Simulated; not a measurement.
# The crystal structure of LaRu₄P₁₂

LaRu₄P₁₂ in the cubic space group Im3̄; a = 8.024 Å. This is the relaxed structure, by PBE with D3(BJ) dispersion.

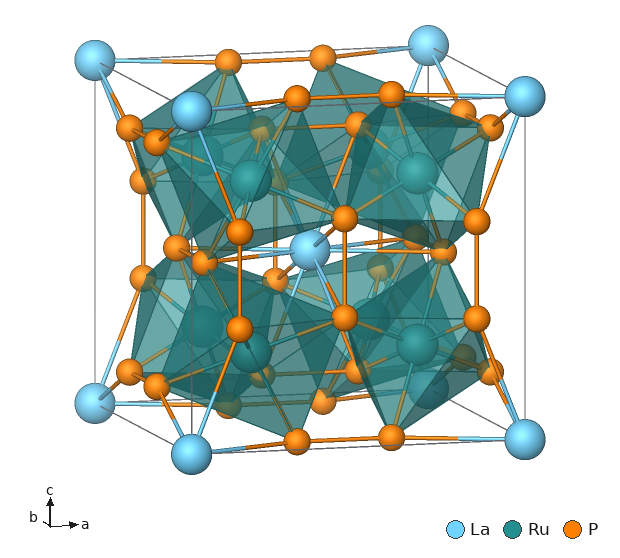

The Ru atoms sit inside the shaded polyhedra. Thin lines mark the conventional cell.

Each La has twelve P neighbours, 3.10 Å away. Around each Ru lie six P, at the corners of a distorted octahedron, 2.34 Å away. The RuP₆ octahedra share corners with one another. Each P is bound to one La, two P and two Ru. Taken together, the bonds run through the whole crystal in three dimensions.

With 2 formula units in a cell of 516.6 Å³ the density is 5.88 g/cm³.

Measured cost: 3.4 s on 1 × NVIDIA GB200 (shared by up to 2 runs) with 32 threads of Arm Neoverse V2, shared host (cell relaxation, PBE+D3(BJ), LaP12Ru4, 17 atoms, k-mesh 6×6×6, cutoff 420 eV).
